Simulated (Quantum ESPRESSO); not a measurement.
**Projected density of states of magnetic GdCoC2**

Aim: the densities of states of GdCoC2 in the lowest state of several starts.

Method: PBE with U = 7.5 eV on Gd f (atomic projectors); plane waves with SSSP 1.3 efficiency PBE potentials, no spin-orbit coupling, in Quantum ESPRESSO 7.5.

**1. The starting structure**

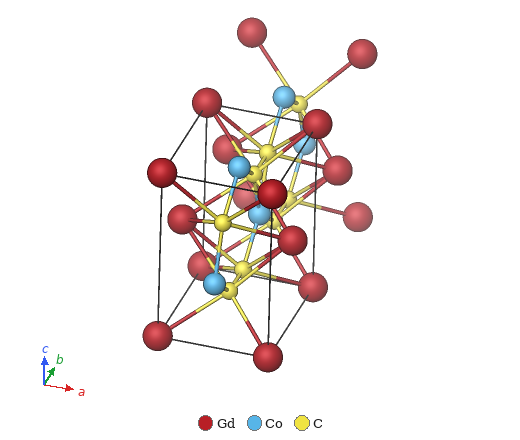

Start, viewed slightly off an axis; gadolinium red, cobalt blue, carbon yellow. 1×2×1 cells are drawn. This picture shows the conventional cell, with its axes. Some periodic images of atoms are drawn too.

Structure file:

```cif
data_structure
_symmetry_space_group_name_H-M 'Amm2'
_symmetry_Int_Tables_number 38
_cell_length_a 3.6430
_cell_length_b 4.4838
_cell_length_c 6.0039
_cell_angle_alpha 90.000
_cell_angle_beta 90.000
_cell_angle_gamma 90.000
_cell_volume 98.07
loop_
_atom_site_label
_atom_site_type_symbol
_atom_site_symmetry_multiplicity
_atom_site_Wyckoff_symbol
_atom_site_fract_x
_atom_site_fract_y
_atom_site_fract_z
_atom_site_occupancy
Gd1 Gd 2 a 0.00000 0.50000 0.50388 1
Co1 Co 2 b 0.50000 0.50000 0.88828 1
C1 C 4 e 0.50000 0.65328 0.19641 1
```

The cell comes from Materials Project 2023-11-01, a database of computed structures, and need not be the stable phase.

**2. The magnetic state**

This state came out lowest in a comparison of starts that is told elsewhere.

pw.in

```
&CONTROL
  calculation = 'scf'
  prefix = 'pwscf'
  outdir = './tmp'
  pseudo_dir = './pseudo'
  disk_io = 'low'
  tprnfor = .true.
  tstress = .true.
/
&SYSTEM
  ibrav = 0
  celldm(1) = 8
  nat = 4
  ntyp = 3
  ecutwfc = 50
  ecutrho = 400
  nbnd = 39
  occupations = 'smearing'
  smearing = 'fd'
  degauss = 0.00734986
  nspin = 2
  starting_magnetization(1) = 0.3889
  starting_magnetization(2) = 0.1176
  starting_magnetization(3) = 0
/
&ELECTRONS
  conv_thr = 8d-09
  electron_maxstep = 150
  mixing_beta = 0.3
/
ATOMIC_SPECIES
Gd    157.2500 Gd.paw.z_18.atompaw.wentzcovitch.v1.2.upf
Co     58.9332 Co_pbe_v1.2.uspp.F.UPF
C      12.0110 C.pbe-n-kjpaw_psl.1.0.0.UPF
CELL_PARAMETERS alat
   0.8605322812805    0.0000000000000    0.0000000000000
   0.0000000000000    0.5295701063861    0.7091079269262
   0.0000000000000   -0.5295701063861    0.7091079269262
ATOMIC_POSITIONS crystal
Gd      0.0000000000    0.0038847200    0.0038847200
Co      0.5000000000    0.3882841200    0.3882841200
C       0.5000000000    0.8496853800    0.5431332200
C       0.5000000000    0.5431332200    0.8496853800
K_POINTS automatic
8 8 8 0 0 0
HUBBARD {atomic}
U Gd-4f 7.5000
```

The run is started by

```console
OMP_NUM_THREADS=1 mpirun -n 4 pw.x -nk 4 -in pw.in > pw.out
```

Output:

```text
Program PWSCF v.7.5 starts

     file Gd.paw.z_18.atompaw.wentzcovitch.v1.2.upf: wavefunction(s)  6S 0P 5D 0D 4F 0F renormalized
     file C.pbe-n-kjpaw_psl.1.0.0.UPF: wavefunction(s)  2S 2P renormalized
     Message from routine setup:
     using ibrav=0 with symmetry is DISCOURAGED, use correct ibrav instead

     K-points division:     npool     =       4
     Subspace diagonalization in iterative solution of the eigenvalue problem:

     bravais-lattice index     =            0
     lattice parameter (alat)  =       8.0000  a.u.
     unit-cell volume          =     330.9047 (a.u.)^3
     number of atoms/cell      =            4
     number of atomic types    =            3
     number of electrons       =        43.00
     number of Kohn-Sham states=           39
     kinetic-energy cutoff     =      50.0000  Ry
     charge density cutoff     =     400.0000  Ry
     scf convergence threshold =      8.0E-09
     mixing beta               =       0.3000
     number of iterations used =            8  plain     mixing
     Exchange-correlation= SLA  PW   PBX  PBC
                           (   1   4   3   4   0   0   0)
     Hubbard projectors: atomic
     Hubbard parameters of DFT+U (Dudarev formulation) in eV:
     U(Gd-4f) =  7.5000

     Internal variables: lda_plus_u =T, lda_plus_u_kind = 0

     Internal variables: orbital_resolved =F, hub_pot_fix =F, apply_U = F

     celldm(1)=   8.000000  celldm(2)=   0.000000  celldm(3)=   0.000000
     celldm(4)=   0.000000  celldm(5)=   0.000000  celldm(6)=   0.000000

     crystal axes: (cart. coord. in units of alat)
               a(1) = (   0.860532   0.000000   0.000000 )
               a(2) = (   0.000000   0.529570   0.709108 )
               a(3) = (   0.000000  -0.529570   0.709108 )

     reciprocal axes: (cart. coord. in units 2 pi/alat)
               b(1) = (  1.162071  0.000000 -0.000000 )
               b(2) = ( -0.000000  0.944162  0.705111 )
               b(3) = (  0.000000 -0.944162  0.705111 )

     PseudoPot. # 1 for Gd read from file:
     Gd.paw.z_18.atompaw.wentzcovitch.v1.2.upf
     Pseudo is Projector augmented-wave + core cor, Zval = 18.0

     PseudoPot. # 2 for Co read from file:
     Co_pbe_v1.2.uspp.F.UPF
     Pseudo is Ultrasoft + core correction, Zval = 17.0

     PseudoPot. # 3 for C  read from file:
     C.pbe-n-kjpaw_psl.1.0.0.UPF
     Pseudo is Projector augmented-wave + core cor, Zval =  4.0

     atomic species   valence    mass     pseudopotential
     Gd               18.00   157.25000     Gd( 1.00)
     Co               17.00    58.93320     Co( 1.00)
     C                 4.00    12.01100     C ( 1.00)

     Starting magnetic structure
     atomic species   magnetization
     Gd              0.389
     Co              0.118
     C               0.000

      4 Sym. Ops. (no inversion) found

   Cartesian axes

     site n.     atom                  positions (alat units)
         1        Gd     tau(   1) = (   0.0000000   0.0000000   0.0055094  )
         2        Co     tau(   2) = (   0.4302661  -0.0000000   0.5506707  )
         3        C      tau(   3) = (   0.4302661   0.1623409   0.9876587  )
         4        C      tau(   4) = (   0.4302661  -0.1623409   0.9876587  )

     number of k points=   105  Fermi-Dirac smearing, width (Ry)=  0.0073

     Number of k-points >= 100: set verbosity='high' to print them.

     Dense  grid:    44745 G-vectors     FFT dimensions: (  45,  45,  45)

     Smooth grid:    15801 G-vectors     FFT dimensions: (  32,  32,  32)

     Check: negative core charge=   -0.000012
     Generating pointlists ...
     new r_m :   0.2591 (alat units)  2.0728 (a.u.) for type    1
     new r_m :   0.1885 (alat units)  1.5083 (a.u.) for type    2
     new r_m :   0.1339 (alat units)  1.0714 (a.u.) for type    3

     Initial potential from superposition of free atoms

     starting charge      41.9947, renormalised to      43.0000

     STARTING HUBBARD OCCUPATIONS:

     =================== HUBBARD OCCUPATIONS ===================
     ------------------------ ATOM    1 ------------------------
     Tr[ns(  1)] (up, down, total) =   7.00000  0.00000  7.00000
     Atomic magnetic moment for atom   1 =   7.00000
     [... lines left out ...]
     Number of occupied Hubbard levels =    7.0000

     Atomic wfc used for Hubbard projectors are NOT orthogonalized

     Starting wfcs are   53 randomized atomic wfcs
     Checking if some PAW data can be deallocated...

     Self-consistent Calculation

     iteration #  1     ecut=    50.00 Ry     beta= 0.30
     Davidson diagonalization with overlap
     ethr =  1.00E-02,  avg # of iterations =  6.5

     =================== HUBBARD OCCUPATIONS ===================
     ------------------------ ATOM    1 ------------------------
     Tr[ns(  1)] (up, down, total) =   6.98116  0.03577  7.01693
     Atomic magnetic moment for atom   1 =   6.94538
     [... lines left out ...]
     Number of occupied Hubbard levels =    7.0169

     total energy              =   -1016.72442884 Ry
     estimated scf accuracy    <       7.43258488 Ry

     total magnetization       =     8.93 Bohr mag/cell
     absolute magnetization    =     9.17 Bohr mag/cell

     iteration #  2     ecut=    50.00 Ry     beta= 0.30
     Davidson diagonalization with overlap
     ethr =  1.00E-02,  avg # of iterations =  2.0

     total energy              =   -1018.84814100 Ry
     estimated scf accuracy    <      10.71525216 Ry

     total magnetization       =     7.01 Bohr mag/cell
     absolute magnetization    =     7.34 Bohr mag/cell

     [... further iterations left out ...]

     iteration # 16     ecut=    50.00 Ry     beta= 0.30
     Davidson diagonalization with overlap
     ethr =  2.48E-10,  avg # of iterations =  2.0

     total energy              =   -1019.44804169 Ry
     estimated scf accuracy    <       0.00000007 Ry

     total magnetization       =     7.02 Bohr mag/cell
     absolute magnetization    =     7.36 Bohr mag/cell

     iteration # 17     ecut=    50.00 Ry     beta= 0.30
     Davidson diagonalization with overlap
     ethr =  1.58E-10,  avg # of iterations =  2.0

     Magnetic moment per site  (integrated on atomic sphere of radius R)
     atom   1 (R=0.259)  charge= 14.8742  magn=  6.9932
     atom   2 (R=0.189)  charge= 14.2934  magn= -0.1205
     atom   3 (R=0.134)  charge=  1.4836  magn= -0.0109
     atom   4 (R=0.134)  charge=  1.4836  magn= -0.0109

     End of self-consistent calculation

     =================== HUBBARD OCCUPATIONS ===================
     ------------------------ ATOM    1 ------------------------
     Tr[ns(  1)] (up, down, total) =   7.00939  0.03921  7.04860
     Atomic magnetic moment for atom   1 =   6.97018
     [... lines left out ...]
     Number of occupied Hubbard levels =    7.0486

     Number of k-points >= 100: set verbosity='high' to print the bands.

     the Fermi energy is    15.4440 ev

!    total energy              =   -1019.44804175 Ry
     estimated scf accuracy    <          2.6E-09 Ry
     smearing contrib. (-TS)   =      -0.00391202 Ry
     internal energy E=F+TS    =   -1019.44412974 Ry

     The total energy is F=E-TS. E is the sum of the following terms:
     one-electron contribution =    -278.75443833 Ry
     hartree contribution      =     169.41572400 Ry
     xc contribution           =     -65.62707169 Ry
     ewald contribution        =    -366.54823767 Ry
     Hubbard energy            =       0.00814414 Ry
     one-center paw contrib.   =    -477.93825019 Ry

     total magnetization       =     7.02 Bohr mag/cell
     absolute magnetization    =     7.36 Bohr mag/cell

     convergence has been achieved in  17 iterations

     Forces acting on atoms (cartesian axes, Ry/au):

     atom    1 type  1   force =     0.00000000    0.00000000   -0.00087212
     atom    2 type  2   force =     0.00000000    0.00000000   -0.00428276
     atom    3 type  3   force =     0.00000000    0.00634010    0.00257744
     atom    4 type  3   force =     0.00000000   -0.00634010    0.00257744

     Total force =     0.010620     Total SCF correction =     0.000216

     Computing stress (Cartesian axis) and pressure

          total   stress  (Ry/bohr**3)                   (kbar)     P=       44.83
   0.00029214   0.00000000   0.00000000           42.98        0.00        0.00
   0.00000000   0.00034684   0.00000000            0.00       51.02        0.00
   0.00000000  -0.00000000   0.00027523            0.00       -0.00       40.49

=------------------------------------------------------------------------------=
   JOB DONE.
=------------------------------------------------------------------------------=
```

Wall time 97 s (4 MPI ranks of Arm Neoverse V2, shared host); peak memory 1.1 GiB.

Spin moment in the atom's sphere by atom:

| atom | spin moment in the atom's sphere (μB) |
| --- | --- |
| Gd1 | 6.99 |
| Co2 | -0.12 |
| C3 | -0.01 |
| C4 | -0.01 |

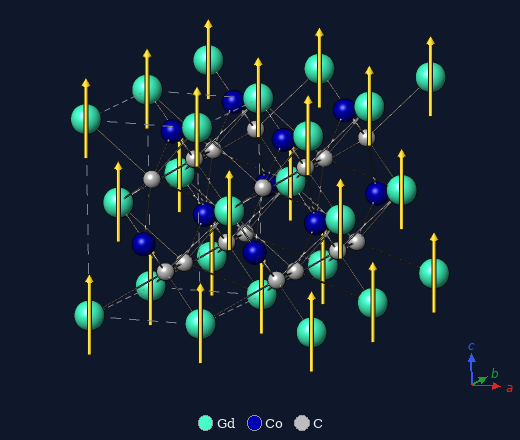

Spin moment in the atom's sphere as arrows, the longest 6.99 μB. Up and down stand for the sign. Arrows give size and sign along the axis of quantisation, drawn up and down the page. 2×2×1 conventional cells are drawn. Some periodic images of atoms are drawn too.

This step gave:

```yaml
smearing_term_ts: 0.05323 eV
pressure: 4.483 GPa
magnetization: 7.019 μB
absolute_magnetization: 7.36 μB
final_state: ferromagnetic
```

The typed signs were not kept.

[end of part 1 of 2]

[Logs and program files are shortened in this print: banners, set-up blocks, solver, clock and traceback lines can be left out without a mark of their own.]

[Logs are printed without paths, hosts, clocks, repeated set-up lines and the standing remarks that a program may print on its own settings, such as how far it seeks lower states.]

[Hosts, paths, dates, database ids (printed as entryN), source tags and the programs' standing remarks are cut or masked in the printed files.]

[Where a cell is said to come from a database of computed structures, the database is the Materials Project.]
